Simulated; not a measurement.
# Structure of LiScMo₃O₈

LiScMo₃O₈, trigonal, space group P3m1 (No. 156), a = 5.719 Å and c = 4.959 Å. This is the relaxed structure, by r²SCAN.

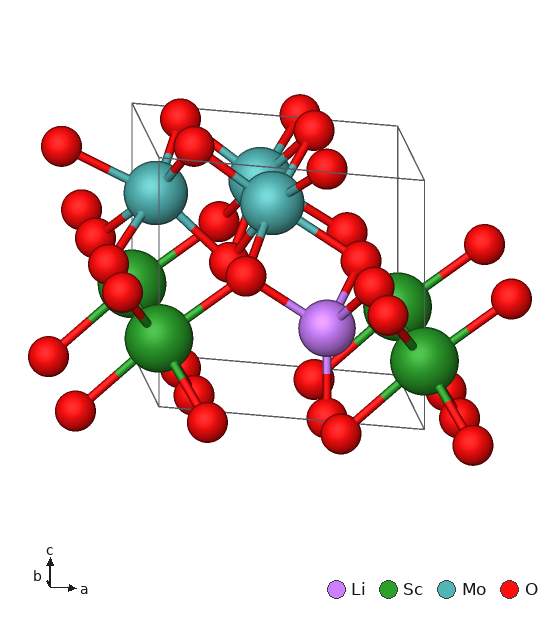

Thin lines mark the conventional cell. Atoms beyond the cell are drawn where they complete the neighbours of those inside.

Each Li has four O neighbours, one at 1.79 Å and three at 1.92 Å. Around each Sc lie six O, at the corners of a distorted octahedron, 2.09–2.17 Å away. Each Mo has six O neighbours, 1.97–2.09 Å away, at the corners of a distorted octahedron. No two ScO₆ octahedra have an atom in common. The MoO₆ octahedra share edges with one another. The bonds link all atoms into one three-dimensional net.

The conventional cell holds 1 formula unit in 140.5 Å³, which makes a density of 5.53 g/cm³.

Run time: 3.6 min on 4 threads of Arm Neoverse V1, shared host (cell relaxation, r2SCAN, LiScMo3O8, 13 atoms, k-mesh 6×6×6, cutoff 500 eV).
